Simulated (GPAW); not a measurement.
**Li3As (P6_3/mmc): changed settings of a GW run in GPAW**

What do changed inputs do to GW on Li3As (P6_3/mmc)?

Program: GPAW 26.7.0. Level of theory: LDA and many-body steps on it, plane waves. Results are calculated unless marked as measured.

The database entry behind the starting cell is an old determination (1937), so it need not match the best structure at ambient conditions.

## 1. Set-up

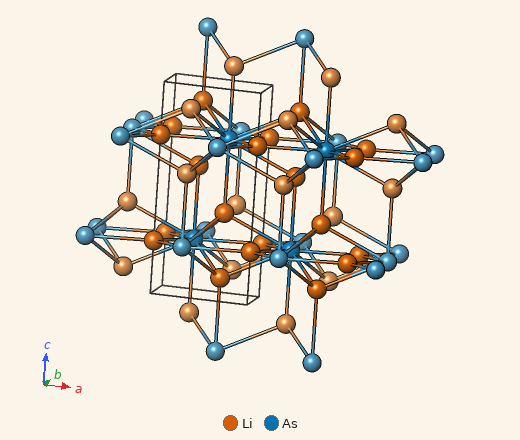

The cell as given, slightly off an axis (lithium orange, arsenic blue). 2×1×1 cells are drawn. Some periodic images of atoms are drawn too.

As a file:

```cif
data_structure
_symmetry_space_group_name_H-M 'P6_3/mmc'
_symmetry_Int_Tables_number 194
_cell_length_a 4.3870
_cell_length_b 4.3870
_cell_length_c 7.8100
_cell_angle_alpha 90.000
_cell_angle_beta 90.000
_cell_angle_gamma 120.000
_cell_volume 130.17
loop_
_atom_site_label
_atom_site_type_symbol
_atom_site_symmetry_multiplicity
_atom_site_Wyckoff_symbol
_atom_site_fract_x
_atom_site_fract_y
_atom_site_fract_z
_atom_site_occupancy
Li1 Li 2 b 0.00000 0.00000 0.25000 1
Li2 Li 4 f 0.33333 0.66667 0.59700 1
As1 As 2 c 0.33333 0.66667 0.25000 1
```

The cell and positions come from the Crystallography Open Database and are kept as given unless a step says otherwise.

## 2. Base

This step: GPAW 26.7.0; G0W0 on LDA, plane waves, PAW.

Now the one-shot GW correction: screening in the RPA, then the self-energy of the levels asked for.

File run.py:

```python
import json
import numpy as np
from gpaw.mpi import world
from gpaw.response.g0w0 import G0W0

gw = G0W0('full.gpw',
    filename='gw',
    kpts=[0, 4],
    bands=(6, 10),
    ecut=39,
    nbands=71,
    integrate_gamma='WS',
    ppa=True)
gw.calculate()
res = {mode: {k: v for k, v in r.items() if k != 'sigma_eskwn'}
       for mode, r in gw.all_results.items()}

if world.rank == 0:
    with open('result.json', 'w') as f:
        json.dump(res, f, default=lambda x: x.tolist())
```

Launch:

```sh
$ mpirun -n 4 gpaw python run.py
```

Numbers of over 12 decimals in the logs are rounded to 6 here.

Output:

```text
Using integrator: PointIntegrator
FrequencyGridDescriptor(from 0.000+0.000j to 0.000+27.211j eV, 2 points)
Nonperiodic BCs:  [False False False]
Using integrator: PointIntegrator
FrequencyGridDescriptor(from 0.000+0.000j to 0.000+27.211j eV, 2 points)
Nonperiodic BCs:  [False False False]
  ___  _ _ _
 |   || | | |
 | | || | | |
 |__ ||_____|
 |___|

BZ k-points: Symmetries present (total): 12

  [... matrices ...]
18 k-points: 3 x 3 x 2 Monkhorst-Pack grid + [0.000000,0.000000,1/4]
6 k-points in the irreducible part of the Brillouin zone
       k-points in crystal coordinates                weights
   0:     0.00000000    0.00000000    0.00000000          1/18
   1:     0.00000000    0.00000000    0.50000000          1/18
   2:     0.33333333    0.00000000    0.00000000          6/18
   3:     0.33333333    0.00000000    0.50000000          6/18
   4:     0.33333333    0.33333333    0.00000000          2/18
   5:     0.33333333    0.33333333    0.50000000          2/18

Distributing spins, k-points and bands (1 x 2 x 4) over 4 processes
Number of blocks: 1

Quasi particle states:
k-points (IBZ indices): [0, 4]
Band range: (6, 10)
  [... matrices ...]
Computational parameters:
Plane wave cut-off: 39 eV
Number of bands: 71
Coulomb cutoff: None
Broadening: 0.1 eV

fxc modes: GW
Kernel: RPA
Using Godby-Needs plasmon-pole approximation:
  Fitting energy: i*E0, E0 = 1.000 Hartree
Summing all q:

Calculating screened Coulomb potential
No Coulomb truncation
FrequencyGridDescriptor(from 0.000+0.000j to 0.000+27.211j eV, 2 points)
Removing empty qpoint cache files...

Calculating chi0 body with:
    Ground state adapter containing:
    Number of spins: 1
    Number of kpoints: 18
    Number of irreducible kpoints: 6
    Number of completely occupied states: 8
    Number of partially occupied states: 8
    Occupied states memory: 3.433228 M / cpu

    Linear response parametrization:
    q_c: [0.0, 0.0, 0.0]
    Number of frequency points: 2
    Planewave cutoff: 39.0
    Number of bands: 71
    Number of planewaves: 67
    Broadening (eta): 1e-06
    comm.size: 4
    kncomm.size: 4
    blockcomm.size: 1

    Memory estimate of potentially large arrays:
        chi0_wGG: 0.136993 M / cpu
Integrating chi0 body.

Symmetries of q_c:
    Direct symmetries (Uq -> q): 12
    Indirect symmetries (TUq -> q): 0
In total 12 allowed symmetries.

  [... matrices ...]
6 groups of equivalent kpoints. 66.666667% reduction.

Integral kind: response function
Integrating chi0 head and wings.

Symmetries of q_c:
    Direct symmetries (Uq -> q): 12
    Indirect symmetries (TUq -> q): 0
In total 12 allowed symmetries.

  [... matrices ...]
6 groups of equivalent kpoints. 66.666667% reduction.

Integral kind: response function wings

Calculating chi0 body with:
    Ground state adapter containing:
    Number of spins: 1
    Number of kpoints: 18
    Number of irreducible kpoints: 6
    Number of completely occupied states: 8
    Number of partially occupied states: 8
    Occupied states memory: 3.433228 M / cpu

[... the further q-points ...]

Results:
f:      Occupation numbers
eps:     KS-eigenvalues [eV]
vxc:     KS vxc [eV]
exx:     Exact exchange [eV]
sigma:   Self-energies [eV]
dsigma:  Self-energy derivatives
Z:       Renormalization factors
qp:      QP-energies [eV]

k-point 0 (0): (0.000, 0.000, 0.000)                GW
band       f     eps     vxc     exx   sigma  dsigma       Z      qp
                                                                   GW
   6   1.000   2.095 -13.042 -14.829   1.847  -0.290   0.775   2.142
   7   1.000   2.095 -13.042 -14.829   1.847  -0.290   0.775   2.142
   8   0.000   3.831  -9.913  -5.930  -3.212  -0.274   0.785   4.436
   9   0.000   5.525  -9.237  -4.578  -3.565  -0.294   0.773   6.370

k-point 1 (4): (0.333, 0.333, 0.000)                GW
band       f     eps     vxc     exx   sigma  dsigma       Z      qp
                                                                   GW
   6   1.000   0.758 -11.318 -13.489   1.933  -0.312   0.762   0.577
   7   1.000   0.758 -11.318 -13.489   1.933  -0.312   0.762   0.577
   8   0.000   2.906  -7.110  -3.645  -2.978  -0.267   0.789   3.290
   9   0.000   6.796  -9.232  -4.122  -4.025  -0.307   0.765   7.626
```

Run time: 9.3 s. Hardware: 4 MPI ranks of Arm Neoverse V2, shared host; peak memory 1.1 GiB.

Numbers from this step:

- G0W0 gap on the points computed: 1.148 eV
- least direct G0W0 gap on the computed points: 2.294 eV
- Z at the valence top: 0.7753
- Z at the conduction bottom: 0.7894
- starting gap on the mesh: 0.8110 eV
- k of the valence top: 0, 0, 0
- k of the conduction bottom: 0.3333, 0.3333, 0

The gap on the mesh goes from 0.81 eV to 1.15 eV, a correction of +0.34 eV.

## 3. Treatment of q = 0

Edit run.py of step 2 so:

```diff
@@ -9,5 +9,5 @@
     bands=(6, 10),
-    ecut=39,
-    nbands=71,
-    integrate_gamma='WS',
+    ecut=52,
+    nbands=110,
+    integrate_gamma='reciprocal',
     ppa=True)
```

Launch:

```sh
$ mpirun -n 4 gpaw python run.py
```

Output:

```text
Using integrator: PointIntegrator
FrequencyGridDescriptor(from 0.000+0.000j to 0.000+27.211j eV, 2 points)
Nonperiodic BCs:  [False False False]
Using integrator: PointIntegrator
FrequencyGridDescriptor(from 0.000+0.000j to 0.000+27.211j eV, 2 points)
Nonperiodic BCs:  [False False False]
  ___  _ _ _
 |   || | | |
 | | || | | |
 |__ ||_____|
 |___|

BZ k-points: Symmetries present (total): 12

  [... matrices ...]
18 k-points: 3 x 3 x 2 Monkhorst-Pack grid + [0.000000,0.000000,1/4]
6 k-points in the irreducible part of the Brillouin zone
       k-points in crystal coordinates                weights
   0:     0.00000000    0.00000000    0.00000000          1/18
   1:     0.00000000    0.00000000    0.50000000          1/18
   2:     0.33333333    0.00000000    0.00000000          6/18
   3:     0.33333333    0.00000000    0.50000000          6/18
   4:     0.33333333    0.33333333    0.00000000          2/18
   5:     0.33333333    0.33333333    0.50000000          2/18

Distributing spins, k-points and bands (1 x 2 x 4) over 4 processes
Number of blocks: 1

Quasi particle states:
k-points (IBZ indices): [0, 4]
Band range: (6, 10)
  [... matrices ...]
Computational parameters:
Plane wave cut-off: 52 eV
Number of bands: 110
Coulomb cutoff: None
Broadening: 0.1 eV

fxc modes: GW
Kernel: RPA
Using Godby-Needs plasmon-pole approximation:
  Fitting energy: i*E0, E0 = 1.000 Hartree
Summing all q:

Calculating screened Coulomb potential
No Coulomb truncation
FrequencyGridDescriptor(from 0.000+0.000j to 0.000+27.211j eV, 2 points)
Removing empty qpoint cache files...

Calculating chi0 body with:
    Ground state adapter containing:
    Number of spins: 1
    Number of kpoints: 18
    Number of irreducible kpoints: 6
    Number of completely occupied states: 8
[...]
q_c: [0.0, 0.0, 0.0]
    Number of frequency points: 2
    Planewave cutoff: 52.0
    Number of bands: 110
    Number of planewaves: 123
    Broadening (eta): 1e-06
    comm.size: 4
    kncomm.size: 4
    blockcomm.size: 1

    Memory estimate of potentially large arrays:
        chi0_wGG: 0.461700 M / cpu
Integrating chi0 body.

Symmetries of q_c:
    Direct symmetries (Uq -> q): 12
    Indirect symmetries (TUq -> q): 0
In total 12 allowed symmetries.

  [... matrices ...]
6 groups of equivalent kpoints. 66.666667% reduction.

Integral kind: response function
Integrating chi0 head and wings.

Symmetries of q_c:
    Direct symmetries (Uq -> q): 12
    Indirect symmetries (TUq -> q): 0
In total 12 allowed symmetries.

  [... matrices ...]
6 groups of equivalent kpoints. 66.666667% reduction.

Integral kind: response function wings

Calculating chi0 body with:
    Ground state adapter containing:
    Number of spins: 1
    Number of kpoints: 18
    Number of irreducible kpoints: 6
    Number of completely occupied states: 8
    Number of partially occupied states: 8
    Occupied states memory: 3.433228 M / cpu

[... the further q-points ...]

Results:
f:      Occupation numbers
eps:     KS-eigenvalues [eV]
vxc:     KS vxc [eV]
exx:     Exact exchange [eV]
sigma:   Self-energies [eV]
dsigma:  Self-energy derivatives
Z:       Renormalization factors
qp:      QP-energies [eV]

k-point 0 (0): (0.000, 0.000, 0.000)                GW
band       f     eps     vxc     exx   sigma  dsigma       Z      qp
                                                                   GW
   6   1.000   2.095 -13.042 -14.829   1.577  -0.292   0.774   1.933
   7   1.000   2.095 -13.042 -14.829   1.577  -0.292   0.774   1.933
   8   0.000   3.831  -9.913  -5.930  -3.290  -0.272   0.786   4.375
[...]
k-point 1 (4): (0.333, 0.333, 0.000)                GW
band       f     eps     vxc     exx   sigma  dsigma       Z      qp
                                                                   GW
[...]
8   0.000   2.906  -7.110  -3.645  -3.057  -0.265   0.791   3.228
   9   0.000   6.796  -9.232  -4.122  -4.123  -0.293   0.773   7.560
```

It took 13 s on 4 MPI ranks; peak memory 1.2 GiB.

Numbers from this step:

| Item | Value |
| --- | --- |
| G0W0 gap on the points computed | 1.295 eV |
| least direct G0W0 gap on the computed points | 2.442 eV |
| Z at the valence top | 0.7738 |
| Z at the conduction bottom | 0.7906 |
| starting gap on the mesh | 0.8110 eV |
| k of the valence top | 0, 0, 0 |
| k of the conduction bottom | 0.3333, 0.3333, 0 |

Against G0W0 in GPAW (3×3×2 mesh, 71 bands, screening to 39 eV, Godby-Needs plasmon pole), the gap moves by +0.147 eV.

## 4. Response cutoff of 2 eV

Edit run.py of step 3 so:

```diff
@@ -9,5 +9,5 @@
     bands=(6, 10),
-    ecut=52,
-    nbands=110,
-    integrate_gamma='reciprocal',
+    ecut=2,
+    nbands=28,
+    integrate_gamma='WS',
     ppa=True)
```

Launch:

```sh
$ mpirun -n 4 gpaw python run.py
```

Output:

```text
Using integrator: PointIntegrator
FrequencyGridDescriptor(from 0.000+0.000j to 0.000+27.211j eV, 2 points)
Nonperiodic BCs:  [False False False]
Using integrator: PointIntegrator
FrequencyGridDescriptor(from 0.000+0.000j to 0.000+27.211j eV, 2 points)
Nonperiodic BCs:  [False False False]
  ___  _ _ _
 |   || | | |
 | | || | | |
 |__ ||_____|
 |___|

BZ k-points: Symmetries present (total): 12

  [... matrices ...]
18 k-points: 3 x 3 x 2 Monkhorst-Pack grid + [0.000000,0.000000,1/4]
6 k-points in the irreducible part of the Brillouin zone
       k-points in crystal coordinates                weights
   0:     0.00000000    0.00000000    0.00000000          1/18
   1:     0.00000000    0.00000000    0.50000000          1/18
   2:     0.33333333    0.00000000    0.00000000          6/18
   3:     0.33333333    0.00000000    0.50000000          6/18
   4:     0.33333333    0.33333333    0.00000000          2/18
   5:     0.33333333    0.33333333    0.50000000          2/18

Distributing spins, k-points and bands (1 x 2 x 4) over 4 processes
Number of blocks: 1

Quasi particle states:
k-points (IBZ indices): [0, 4]
Band range: (6, 10)
  [... matrices ...]
Computational parameters:
Plane wave cut-off: 2 eV
Number of bands: 28
Coulomb cutoff: None
Broadening: 0.1 eV

fxc modes: GW
Kernel: RPA
Using Godby-Needs plasmon-pole approximation:
  Fitting energy: i*E0, E0 = 1.000 Hartree
Summing all q:

Calculating screened Coulomb potential
No Coulomb truncation
FrequencyGridDescriptor(from 0.000+0.000j to 0.000+27.211j eV, 2 points)
Removing empty qpoint cache files...

Calculating chi0 body with:
    Ground state adapter containing:
    Number of spins: 1
    Number of kpoints: 18
    Number of irreducible kpoints: 6
    Number of completely occupied states: 8
    Number of partially occupied states: 8
    Occupied states memory: 3.433228 M / cpu

    Linear response parametrization:
    q_c: [0.0, 0.0, 0.0]
    Number of frequency points: 2
    Planewave cutoff: 2.0
    Number of bands: 28
    Number of planewaves: 1
    Broadening (eta): 1e-06
    comm.size: 4
    kncomm.size: 4
    blockcomm.size: 1

    Memory estimate of potentially large arrays:
        chi0_wGG: 3.0517578125e-05 M / cpu
Integrating chi0 body.

Symmetries of q_c:
    Direct symmetries (Uq -> q): 12
    Indirect symmetries (TUq -> q): 0
In total 12 allowed symmetries.

  [... matrices ...]
6 groups of equivalent kpoints. 66.666667% reduction.

Integral kind: response function
Integrating chi0 head and wings.

Symmetries of q_c:
    Direct symmetries (Uq -> q): 12
    Indirect symmetries (TUq -> q): 0
In total 12 allowed symmetries.

  [... matrices ...]
6 groups of equivalent kpoints. 66.666667% reduction.

Integral kind: response function wings

Calculating chi0 body with:
    Ground state adapter containing:
    Number of spins: 1
    Number of kpoints: 18
    Number of irreducible kpoints: 6
    Number of completely occupied states: 8
    Number of partially occupied states: 8
    Occupied states memory: 3.433228 M / cpu

    Linear response parametrization:
    q_c: [0.0, 0.0, 0.5]
    Number of frequency points: 2
    Planewave cutoff: 2.0
    Number of bands: 28
    Number of planewaves: 2
    Broadening (eta): 1e-06
    comm.size: 4
    kncomm.size: 4
    blockcomm.size: 1

    Memory estimate of potentially large arrays:
        chi0_wGG: 0.00012207 M / cpu
Integrating chi0 body.

Symmetries of q_c:
    Direct symmetries (Uq -> q): 12
    Indirect symmetries (TUq -> q): 0
In total 12 allowed symmetries.

  [... matrices ...]
6 groups of equivalent kpoints. 66.666667% reduction.

Integral kind: response function

[... 3 further calls ...]

--- the script ended with ---
ValueError: zero-size array to reduction operation maximum which has no identity
```

Run time: 14 s. Hardware: 4 MPI ranks; peak memory 1.1 GiB.

The run stopped with an error after 14 s.

The program's words: ValueError: zero-size array to reduction operation maximum which has no identity

The fault put into this input: response cutoff of 2 eV.

## 5. Side by side

Times are wall times on 4 MPI ranks of Arm Neoverse V2, shared host, good to a factor of about two.

| run | mesh | bands | screening cutoff (eV) | DFT gap (eV) | gap on the mesh (eV) | direct (eV) | time |
| --- | --- | --- | --- | --- | --- | --- | --- |
| base | 3×3×2 | 71 | 39 | 0.811 | 1.148 | 2.294 | 9.3 s |
| treatment of q = 0 | 3×3×2 | 110 | 52 | 0.811 | 1.295 | 2.442 | 13 s |

## 6. Summary of results

```json
{"base": "1.148 eV", "treatment of q = 0": "1.295 eV", "known limits": "not at the basis limit; no spin-orbit coupling; coarse k mesh"}
```

What this shows: Treatment of q = 0: +0.147 eV against base (keys changed: ecut_chi, nbands and integrate_gamma; the shift is their joint effect). Bands and cutoff are finite, so the gap is not at the basis limit. The miss can reach some tenths of an eV and take either sign; the mesh is an error of its own. These stock PAW sets were not made for GW; the filled d or f shell of As lies in the frozen core, which bears on start and correction. In the G0W0 runs levels were corrected at 2 k points alone, so a gap called «on the mesh» is the least over those, and an edge elsewhere would be missed. The 3×3×2 mesh is coarse for this cell, which bears on the long-range parts of exchange and screening. The many-body steps are scalar-relativistic: spin-orbit coupling is not in them.

[Paths, hosts, dates, memory and timing lines, banners, echoed tables and standing remarks are left out of the program output.]

[Logs are printed without paths, hosts, clocks, repeated set-up lines and the standing remarks that a program may print on its own settings, such as how far it seeks lower states.]

[Runs of the session that timed out or met a known fault of the program may be left out.]

[Hosts, paths, dates, database ids (printed as entryN), source tags and the programs' standing remarks are cut or masked in the printed files.]
